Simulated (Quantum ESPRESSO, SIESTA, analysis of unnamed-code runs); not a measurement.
# SiC (F-43m):V_Si, a ladder of methods on one cell (SIESTA and Quantum ESPRESSO), part 2 of 3

Question: at which Fermi levels does V_Si in SiC (F-43m) change its charge, and how much of the answer depends on the basis and the program? The model is a cell of 54 host atoms with 1 Si taken out and 1 V put in.

SIESTA and Quantum ESPRESSO ; SIESTA numerical-orbital DFT, PBEsol, DZP basis, PseudoDojo 0.4.1 potentials converted to PSML; charged supercells in a uniform background, point-charge correction with alignment at far sites.

So far. Step 2 (Band edges): The gap at this level is 1.23 eV.

**3. Relaxing each charge state**

Level of this step: SIESTA numerical-orbital DFT, PBEsol, DZP basis, PseudoDojo 0.4.1 potentials converted to PSML; relaxation of all atoms of a defect supercell (SIESTA).

Each state starts from the atoms near the defect displaced at random, so that no symmetry of the ideal site is imposed. An odd electron count needs spin polarisation, and the total moment is held fixed to keep the state apart from its neighbours in spin. Charge 0 is shown in full.

defect.fdf

```
SystemName                      VSi26C27
SystemLabel                     defect
NumberOfSpecies                 3
NumberOfAtoms                   54
%block ChemicalSpeciesLabel
  1   14 Si
  2    6 C
  3   23 V
%endblock ChemicalSpeciesLabel
LatticeConstant                 1.0 Ang
%block LatticeVectors
     0.000003000     6.564408000     6.564408000
     6.564408000     0.000003000     6.564408000
     6.564408000     6.564408000     0.000003000
%endblock LatticeVectors
AtomicCoordinatesFormat         Fractional
%block AtomicCoordinatesAndAtomicSpecies
     0.004149750     0.002501558    -0.000828894  1
     0.083332324     0.083332324     0.083332324  2
    -0.000755116     0.006370423     0.331276745  1
     0.084755027     0.084240002     0.410379292  2
     0.001537460     0.003097147     0.660147922  1
     0.088970067     0.084373674     0.745467284  2
    -0.006375685     0.333935140     0.003283523  1
     0.078492281     0.420131293     0.080730529  2
     0.000001066     0.333334400     0.333334400  1
     0.083332324     0.416665657     0.416665657  2
     0.000001066     0.333334400     0.666667733  1
     0.089096516     0.417736888     0.746956272  2
    -0.001197946     0.661482724     0.005351361  1
     0.083784275     0.747357083     0.089348394  2
     0.000001066     0.666667733     0.333334400  1
     0.078264693     0.748305213     0.421864067  2
     0.001588681     0.667034094     0.660521006  1
     0.076978449     0.750626659     0.753516221  2
     0.333334400     0.000001066     0.000001066  1
     0.416665657     0.083332324     0.083332324  2
     0.337617824     0.002197995     0.327463207  1
     0.413917303     0.082304018     0.423151473  2
     0.334675425     0.001129136     0.670527154  1
     0.416665657     0.083332324     0.749998991  2
     0.331701337     0.336979473     0.003469354  1
     0.420676413     0.417119973     0.085084455  2
     0.333334400     0.333334400     0.333334400  1
     0.422074178     0.417552146     0.411497674  2
     0.328141365     0.335255988     0.671620450  1
     0.416681018     0.410754707     0.754634631  2
     0.330927021     0.671683424    -0.004742706  1
     0.416665657     0.749998991     0.083332324  2
     0.335686210     0.662002377     0.330746619  1
     0.413068854     0.751813583     0.413073557  2
     0.332686255     0.665878115     0.662097996  3
     0.412016071     0.747586744     0.755209767  2
     0.666667733     0.000001066     0.000001066  1
     0.749998991     0.083332324     0.083332324  2
     0.666708709     0.004253777     0.327268941  1
     0.749998991     0.083332324     0.416665657  2
     0.666667733     0.000001066     0.666667733  1
     0.749998991     0.083332324     0.749998991  2
     0.663182533     0.337475042     0.003448914  1
     0.749998991     0.416665657     0.083332324  2
     0.664680233     0.328681718     0.338931834  1
     0.744852642     0.417908719     0.415273037  2
     0.664762382     0.333091725     0.672841741  1
     0.750828015     0.418663664     0.753552404  2
     0.666667733     0.666667733     0.000001066  1
     0.749998991     0.749998991     0.083332324  2
     0.663157169     0.672543954     0.334196563  1
     0.754699833     0.748782200     0.411157441  2
     0.671111252     0.669369118     0.664745882  1
     0.749998991     0.749998991     0.749998991  2
%endblock AtomicCoordinatesAndAtomicSpecies
%block kgrid.MonkhorstPack
    2   0   0  0.50
    0   2   0  0.50
    0   0   2  0.50
%endblock kgrid.MonkhorstPack
XC.Functional                   GGA
XC.Authors                      PBEsol
PAO.BasisSize                   DZP
PAO.EnergyShift                 0.005 Ry
Mesh.Cutoff                     300 Ry
Spin                            polarized
%block DM.InitSpin
    35   1.000
%endblock DM.InitSpin
Spin.Fix                        true
Spin.Total                      1.0
OccupationFunction              FD
ElectronicTemperature           0.01 eV
MaxSCFIterations                150
SCF.MustConverge                true
SCF.Mixer.Method                Pulay
SCF.Mixer.Weight                0.1
SCF.Mixer.History               10
SCF.DM.Tolerance                3.0e-4
SCF.H.Tolerance                 3.0e-3 eV
WriteForces                     true
Charge.Mulliken                 end
SaveRho                         true
SaveElectrostaticPotential      true
Charge.Hirshfeld                end
Charge.Voronoi                  end
MD.TypeOfRun                    Broyden
MD.Steps                        90
MD.MaxForceTol                  0.04 eV/Ang
MD.MaxDispl                     0.15 Ang
WriteCoorStep                   true
AtomCoorFormatOut               Fractional
```

The run is started by

```bash
> OMP_NUM_THREADS=1 siesta defect.fdf > defect.out
```

What it wrote:

```text
Version         : 5.4.2

                           ***********************
                           *  WELCOME TO SIESTA  *
                           ***********************

[...]
reinit: Reading from file defect.fdf

reinit: -----------------------------------------------------------------------
reinit: System Name: VSi26C27
reinit: -----------------------------------------------------------------------
reinit: System Label: defect
reinit: -----------------------------------------------------------------------

[...]
initatom: Reading input for the pseudopotentials and atomic orbitals ----------
Species number:   1 Atomic number:   14 Label: Si
Species number:   2 Atomic number:    6 Label: C
Species number:   3 Atomic number:   23 Label: V

[... pseudopotential checks and orbital generation ...]

prinput: Basis input

PAO.BasisType split

%block ChemicalSpeciesLabel
    1   14 Si                      # Species index, atomic number, species label
    2    6 C                       # Species index, atomic number, species label
    3   23 V                       # Species index, atomic number, species label
%endblock ChemicalSpeciesLabel

%block PAO.Basis                 # Define Basis set
# WARNING: This information might be incomplete!
Si                    2                    # Species label, number of l-shells
 n=3   0   2                         # n, l, Nzeta
   5.819      3.988
   1.000      1.000
 n=3   1   2 P   1                   # n, l, Nzeta, Polarization, NzetaPol
   7.489      5.207
   1.000      1.000
C                     2                    # Species label, number of l-shells
 n=2   0   2                         # n, l, Nzeta
   4.859      3.157
   1.000      1.000
 n=2   1   2 P   1                   # n, l, Nzeta, Polarization, NzetaPol
   5.984      3.889
   1.000      1.000
V                     5                    # Species label, number of l-shells
 n=3   0   1                         # n, l, Nzeta
   2.873
   1.000
 n=4   0   2                         # n, l, Nzeta
   7.937      5.698
   1.000      1.000
 n=3   1   1                         # n, l, Nzeta
   3.228
   1.000
 n=4   1   1                         # n, l, Nzeta
   7.937
   1.000
 n=3   2   2                         # n, l, Nzeta
[...]
%endblock PAO.Basis

prinput: ----------------------------------------------------------------------

coor:   Atomic-coordinates input format  =     Fractional

[...]
siesta: System type = bulk

initatomlists: Number of atoms, orbitals, and projectors:     54   708   702

[... echo of the settings ...]

siesta: k-grid: Number of k-points = 4
siesta: k-points from Monkhorst-Pack grid
siesta: k-cutoff (effective) =     9.283 Ang
siesta: k-point supercell and displacements
siesta: k-grid:     2     0     0      0.500
siesta: k-grid:     0     2     0      0.500
siesta: k-grid:     0     0     2      0.500

diag: Algorithm                                     = D&C
diag: Absolute tolerance                            =  0.100E-15
diag: Orthogonalization factor                      =  0.100E-05

superc: Internal auxiliary supercell:     3 x     3 x     3  =      27
superc: Number of atoms, orbitals, and projectors:   1458  19116  18954

                     ====================================
                        Begin Broyden opt. move =      0
                     ====================================

[...]
superc: Internal auxiliary supercell:     3 x     3 x     3  =      27
superc: Number of atoms, orbitals, and projectors:   1458  19116  18954

outcell: Unit cell vectors (Ang):
        0.000003    6.564408    6.564408
        6.564408    0.000003    6.564408
        6.564408    6.564408    0.000003

outcell: Cell vector modules (Ang)   :    9.283475    9.283475    9.283475
outcell: Cell angles (23,13,12) (deg):     60.0000     60.0000     60.0000
outcell: Cell volume (Ang**3)        :    565.7394
[...]
Initializing Density Matrix...

[...]
DM filled with atomic data (user-defined):

InitMesh: MESH = 80 x 80 x 80 = 512000
InitMesh: Mesh cutoff (required, used) =   300.000   307.859 Ry

[...]
iscf     Eharris(eV)        E_KS(eV)     FreeEng(eV)     dDmax     Ef_up Ef_dn(eV) dHmax(eV)
   scf:    1    -9043.952959    -9349.321530    -9349.322778  0.897993 -4.778673 -8.390444 23.227395
[...]
scf:    2    -9406.823093    -9384.016266    -9384.021152  0.354993 -5.880543 -7.960764  5.905883
[...]
scf:    3    -9410.384664    -9397.935685    -9397.940729  0.029532 -5.854565 -7.623872  4.261306
[...]
scf:    4    -9420.244621    -9413.113083    -9413.118139  0.063571 -5.358123 -6.787701  1.044377
[...]
scf:    5    -9412.983041    -9413.187103    -9413.191525  0.051902 -5.245247 -6.687966  2.060262
[...]
scf:    6    -9412.880891    -9413.212506    -9413.217532  0.066144 -5.410675 -6.674111  2.005621
[...]
scf:    7    -9412.531996    -9413.123965    -9413.128032  0.083362 -5.233548 -6.667451  2.878345
[...]
scf:    8    -9413.111542    -9413.290465    -9413.295416  0.076267 -5.363545 -6.655561  1.142599
[...]
scf:    9    -9413.316855    -9413.322199    -9413.326969  0.019301 -5.307047 -6.652398  0.175621
[...]
scf:    2    -9414.327386    -9414.347361    -9414.352918  0.005002 -5.444731 -6.703797  0.343711
[...]
scf:    3    -9414.358165    -9414.356518    -9414.362067  0.004271 -5.426345 -6.703664  0.007303
[...]
scf:    4    -9414.356529    -9414.356524    -9414.362074  0.000068 -5.426424 -6.703503  0.004776
[...]
scf:    5    -9414.356537    -9414.356531    -9414.362083  0.000120 -5.426326 -6.704022  0.003098
[...]
scf:    6    -9414.356532    -9414.356532    -9414.362085  0.000199 -5.426265 -6.703467  0.002158
     spin moment: {S} , |S| = {        0.0        0.0    1.00000 }     1.00000

SCF Convergence by DM+H criterion
[...]
SCF cycle converged after 6 iterations

[...]
siesta: E_KS(eV) =            -9414.3565

siesta: Atomic forces (eV/Ang):
     1    0.008493    0.002969   -0.008689
     2    0.004823    0.001210   -0.010767
     3    0.013309    0.002096   -0.004019
     4    0.004565    0.005200    0.001943
     5    0.002190   -0.001862   -0.014999
     6    0.012327   -0.004520   -0.018665
     7   -0.007731   -0.004875   -0.002798
     8   -0.024136   -0.000278   -0.000047
     9   -0.011511   -0.003731    0.008048
    10   -0.011832    0.004210    0.000824
[...]
50   -0.010304    0.012766    0.000352
    51   -0.002522    0.011958    0.006814
    52    0.009575    0.003445    0.007405
    53    0.003693    0.003019    0.004619
    54   -0.003668    0.002944    0.004320
   Tot    0.014558    0.000430   -0.002298
   Max    0.025456
   Res    0.010062    sqrt( Sum f_i^2 / 3N )
   Max    0.025456    constrained

Stress tensor Voigt[x,y,z,yz,xz,xy] (kbar):      -11.35      -11.54      -11.39        1.21        1.23        1.16
[...]
outcoor: Relaxed atomic coordinates (fractional):
    0.00012698    0.00059189   -0.00043816   1       1  Si
    0.08345916    0.08391836    0.08299433   2       2  C
    0.00002984    0.00031591    0.33296194   1       3  Si
    0.08295362    0.08424335    0.41619107   2       4  C
   -0.00011440    0.00169025    0.66569842   1       5  Si
    0.08359009    0.08399453    0.74956080   2       6  C
   -0.00035123    0.33393194    0.00023526   1       7  Si
    0.08250306    0.41731148    0.08403369   2       8  C
   -0.00070179    0.33390336    0.33366429   1       9  Si
    0.08287919    0.41714920    0.41689072   2      10  C
   -0.00015577    0.33367983    0.66689539   1      11  Si
    0.08292663    0.41688009    0.75034456   2      12  C
   -0.00092394    0.66688733    0.00088901   1      13  Si
    0.08280355    0.75057270    0.08327390   2      14  C
   -0.00059515    0.66715731    0.33299209   1      15  Si
    0.08266278    0.75037179    0.41623142   2      16  C
   -0.00042474    0.66653941    0.66597431   1      17  Si
    0.07608182    0.75258914    0.75174043   2      18  C
    0.33336763    0.00051147   -0.00019476   1      19  Si
    0.41667163    0.08404815    0.08320133   2      20  C
[...]
0.33342393    0.66787472    0.66704140   3      35  V
[...]
0.66612115    0.33378032    0.33380162   1      45  Si
    0.74961292    0.41712466    0.41700903   2      46  C
    0.66732579    0.33373680    0.66656279   1      47  Si
    0.75011459    0.41698984    0.75037846   2      48  C
    0.66624876    0.66718735    0.00002284   1      49  Si
    0.74938967    0.75087524    0.08336518   2      50  C
    0.66694192    0.66669682    0.33312147   1      51  Si
    0.74976938    0.75040757    0.41643153   2      52  C
    0.66794976    0.66654284    0.66607453   1      53  Si
    0.74990102    0.75037877    0.74988735   2      54  C

[...]
siesta: Final energy (eV):
siesta:  Band Struct. =   -3134.339952
siesta:       Kinetic =    5026.501984
siesta:       Hartree =    1643.083388
[...]
siesta:         Exch. =   -2695.184882
siesta:         Corr. =    -320.416160
[...]
siesta:   Exch.-corr. =   -3015.601042
siesta:  Ion-electron =   -8195.954909
siesta:       Ion-ion =   -4872.385953
[...]
siesta:         Total =   -9414.356532
siesta:      Fermi_up =      -5.426265
siesta:      Fermi_dn =      -6.703467

siesta: Stress tensor (static) (eV/Ang**3):
siesta:    -0.007084    0.000726    0.000768
siesta:     0.000726   -0.007200    0.000759
siesta:     0.000768    0.000758   -0.007108

siesta: Cell volume =        565.739362 Ang**3

siesta: Pressure (static):
siesta:                Solid            Molecule  Units
siesta:           0.00007766          0.00007568  Ry/Bohr**3
siesta:           0.00713078          0.00694832  eV/Ang**3
siesta:          11.42477464         11.13243214  kBar

[...]
mulliken: Qtot =      113.000

[...]
mulliken: Qtot =      112.000

Mulliken Atomic Populations:
Atom #   charge [q] valence [e]      Sz [e]  Species
     1    -0.108023    4.108023    0.001496  Si
     2     0.113502    3.886498   -0.000169  C
     3    -0.107818    4.107818    0.002188  Si
     4     0.117199    3.882801    0.000310  C
     5    -0.163727    4.163727    0.008407  Si
     6     0.116310    3.883690   -0.000165  C
     7    -0.107737    4.107737    0.002262  Si
     8     0.117236    3.882764    0.000301  C
     9    -0.102372    4.102372    0.002933  Si
    10     0.109272    3.890728   -0.000223  C
    11    -0.106672    4.106672    0.001651  Si
    12     0.117904    3.882096    0.000112  C
    13    -0.163290    4.163290    0.008102  Si
    14     0.116473    3.883527   -0.000160  C
    15    -0.106907    4.106907    0.001616  Si
    16     0.117742    3.882258    0.000080  C
    17    -0.165904    4.165904    0.009051  Si
    18    -0.080494    4.080494   -0.024451  C
    19    -0.109847    4.109847    0.003592  Si
    20     0.119493    3.880507   -0.001836  C
[...]
35     1.127051   11.872949    0.981754  V
[...]
45    -0.108191    4.108191    0.002232  Si
    46     0.117154    3.882846    0.000306  C
    47    -0.163455    4.163455    0.008473  Si
    48     0.116506    3.883494   -0.000148  C
    49    -0.110167    4.110167    0.003563  Si
    50     0.119398    3.880602   -0.001785  C
    51    -0.163999    4.163999    0.008088  Si
    52     0.116510    3.883490   -0.000168  C
    53    -0.164643    4.164643    0.005450  Si
    54     0.118663    3.881337   -0.000844  C
 Total    -0.000000                1.000000

[...]
Job completed
```

Hardware: 1 MPI rank of Arm Neoverse V2, shared host.

The steps and moves of this run count from the displaced start.

The steps of the relaxation:

```csv
step,energy less that of the first step (eV),largest force (eV/Å)
0,0.0000,2.0123
1,-0.8484,0.7956
2,-0.9718,0.3752
3,-1.0073,0.2134
4,-1.0219,0.1339
5,-1.0291,0.0811
6,-1.0332,0.0368
```

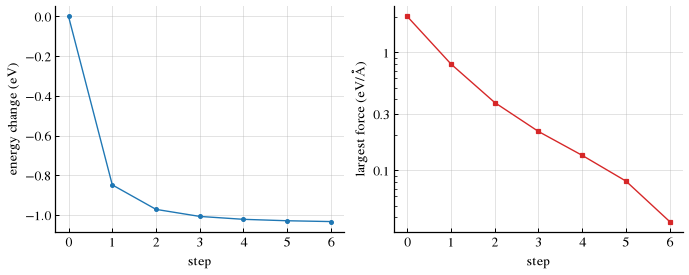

Energy and largest force along the relaxation.

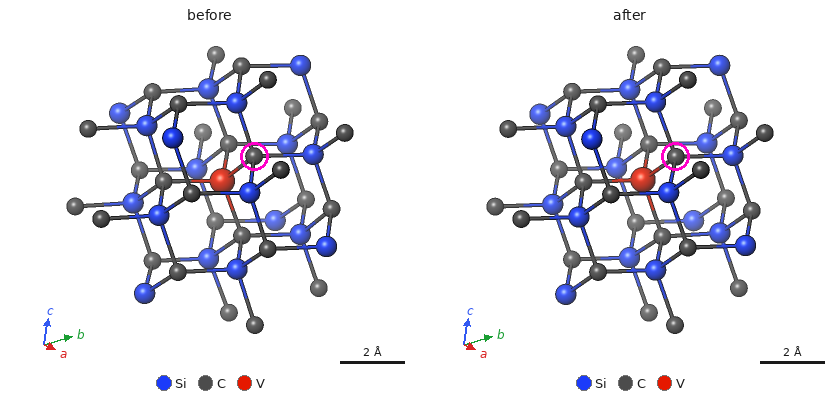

Before and after: the atoms that start within 5 Å of the centre. C36, which moves most, is ringed if it is among them.

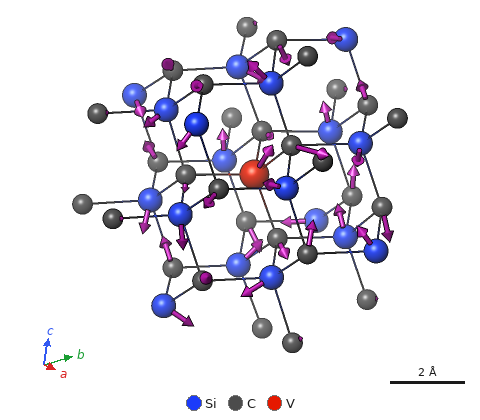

Displacements in the relaxation near the centre, exaggerated; the longest in the cell stands for 0.09 Å.

The atoms that moved most (Å):

```csv
atom,dx,dy,dz,length
C36,0.016,0.029,0.081,0.087
V35,0.045,0.037,0.018,0.062
Si31,0.006,0.050,-0.024,0.056
C28,0.031,-0.002,-0.044,0.054
C22,-0.035,-0.026,0.029,0.052
C12,0.017,-0.018,-0.046,0.052
C14,-0.019,-0.046,0.015,0.052
Si51,-0.046,0.018,-0.014,0.051
```

Neighbours of V35 at the end:

```csv
atom,distance (Å)
C36,1.941
C34,1.950
C18,1.951
C30,1.951
Si23,3.092
Si31,3.093
Si53,3.095
Si5,3.098
Si51,3.098
Si21,3.100
Si47,3.101
Si13,3.102
Si25,3.104
Si29,3.109
Si17,3.110
Si33,3.113
```

Energies on the run's own zero. States near gap, by row:

```csv
spin,k,band,energy (eV),filled by count
up,0,109,-7.449,1
up,0,110,-7.447,1
up,0,111,-6.996,1
up,0,112,-6.995,1
up,0,113,-5.458,1
up,0,114,-5.454,0
up,0,115,-4.637,0
up,0,116,-4.482,0
up,0,117,-4.479,0
up,1,109,-7.588,1
up,1,110,-7.444,1
up,1,111,-7.307,1
up,1,112,-7.111,1
up,1,113,-5.435,1
up,1,114,-5.214,0
up,1,115,-5.177,0
up,1,116,-4.399,0
up,1,117,-4.238,0
down,0,108,-7.519,1
down,0,109,-7.425,1
down,0,110,-7.423,1
down,0,111,-6.988,1
down,0,112,-6.988,1
down,0,113,-4.655,0
down,0,114,-4.644,0
down,0,115,-4.544,0
down,0,116,-4.374,0
down,1,108,-7.618,1
down,1,109,-7.528,1
down,1,110,-7.418,1
down,1,111,-7.293,1
down,1,112,-7.093,1
down,1,113,-5.154,0
down,1,114,-4.509,0
down,1,115,-4.347,0
down,1,116,-4.195,0
```

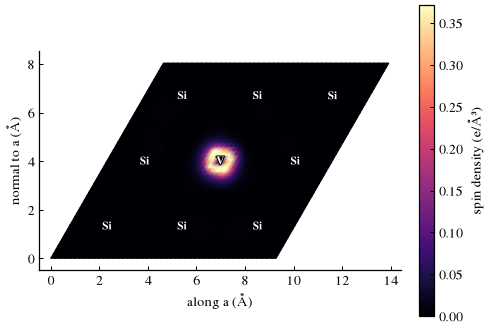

Spin density in the ac plane at fractional y = 0.667, through the centre, with atoms of Si and V within 0.45 Å of it.

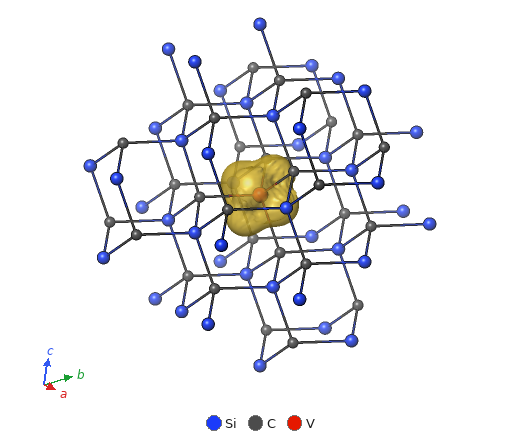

Surface of spin density = 0.019 e/Å³, which holds about 70 % of the integral of its size. Atoms within 5.5 Å of the centre are drawn.

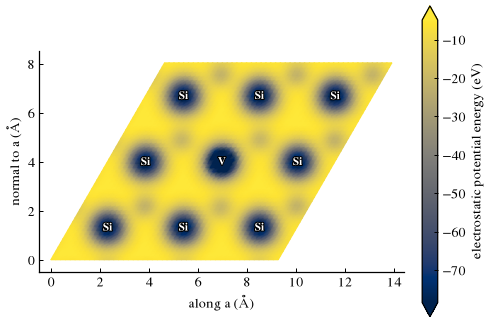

Electrostatic potential energy in the ac plane at fractional y = 0.667, through the centre, with atoms of Si and V within 0.45 Å of it. With pseudopotentials it is smooth inside the atoms' cores, unlike the true potential.

The states that were run, at 2×2×2 shifted by half a step, on 1 MPI rank of Arm Neoverse V2, shared host:

```csv
charge,moment (μB),outcome,structures computed,largest displacement of a host atom from its site (Å),lowest empty less highest filled level (eV)
+1,0,converged,7,0.03,1.32
0,1,converged,7,0.06,-0.02
```

At charge 0 filled and empty levels, counted over both spins and all k-points, touch or overlap: the last carrier shares a level or a band, or the held moment keeps an electron of one spin above an empty level of the other.

Against the host's sites the lattice moves most at charge 0 (0.06 Å); the smallest move among the states is 0.03 Å.

[end of part 2 of 3]

[Logs are printed without paths, hosts, clocks, repeated set-up lines and the standing remarks that a program may print on its own settings, such as how far it seeks lower states.]

[Hosts, paths, dates, database ids (printed as entryN), source tags and the programs' standing remarks are cut or masked in the printed files.]

[For some hosts the program warned that the k-mesh of the response run may be too coarse for force constants and the static dielectric constant; such warnings are not shown here.]

[Charge tables in the logs are Mulliken or Hirshfeld populations, whose sizes and signs can differ; where basis functions stand at a vacancy, SIESTA counts their charge against the missing atom's valence.]

[In relaxation paths of CP2K, step 0 can be the structure after the first move, since the trajectory file begins there, and the last row can be the final structure solved once more.]

[This study's Quantum ESPRESSO runs used version 7.5.]
